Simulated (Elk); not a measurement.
**HfS2 (P-3m1): refractive index against wavelength**

The refractive index of HfS2 (P-3m1) along x below the direct gap (1.95 eV on the mesh) is read from one computed spectrum, n = √(Re ε). x, y and z are the Cartesian axes of the input cell.

Cell: a, b, c = 3.640, 3.640, 6.056 Å (primitive vectors), 3 atoms.

Method: Elk 11.2.3 (patched build), PBE, independent particles, k-mesh 10×10×5, Lorentzian half width 0.1 eV.

Launch of the response step: `OMP_NUM_THREADS=4 elk`. The run took 23 s, its band step included, on 4 threads of Arm Neoverse V2 (shared host).

| wavelength (nm) | photon energy E (eV) | n |
| --- | --- | --- |
| 3000 | 0.413 | 3.2462 |
| 2000 | 0.620 | 3.2773 |
| 1550 | 0.800 | 3.3170 |
| 1310 | 0.946 | 3.3597 |
| 1064 | 1.165 | ? |

In the single-oscillator model n² − 1 = E₀E_d/(E₀² − E²), so 1/(n² − 1) = E₀/E_d − E²/(E₀E_d) is linear in E².

Working, on the rows shown:

| x = E² (eV²) | y = 1/(n² − 1) |
| --- | --- |
| 0.170801 | 0.104846 |
| 0.384302 | 0.102662 |
| 0.639837 | 0.0999751 |
| 0.895757 | 0.0972046 |

Means: x̄ = 0.52267, ȳ = 0.10117. Σ(x − x̄)(y − ȳ) = -0.003119, Σ(x − x̄)² = 0.2959. Slope = -0.003119 / 0.2959 = -0.01054; intercept = ȳ − slope · x̄ = 0.10668. Turned back into n, the line misses the rows shown by at most 0.00058.

Q: Predict the last column of the withheld row from the fit.

A: At x = 1.3578 the line gives y = 0.092367, that is 3.4389. The run gave 3.4459, so the extrapolation is off by 0.007, 3 % of the range in the table.

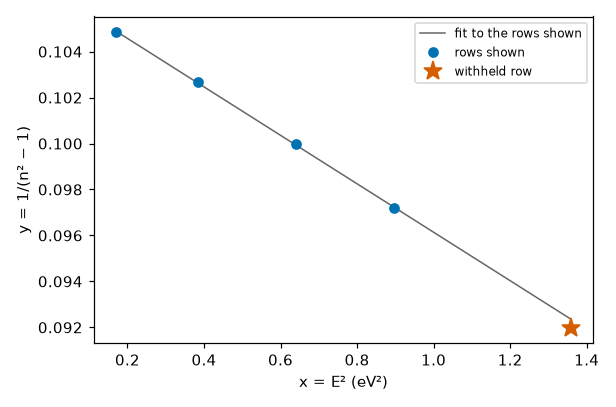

Refitted with all rows, the slope is -0.01086 and the intercept 0.10682. These give E₀ = √(intercept/−slope) = 3.14 eV and E_d = E₀/intercept = 29.4 eV; E₀ is 1.6 times the direct gap. The electronic limit at long wavelengths, without lattice vibrations, is n = √(1 + 1/intercept) = 3.219. Excitons are left out and so are local fields; PBE gaps are as a rule too small. The values come from a sum over the points of one k-mesh and carry its error, which grows as the direct gap shrinks. Spin-orbit coupling is left out.
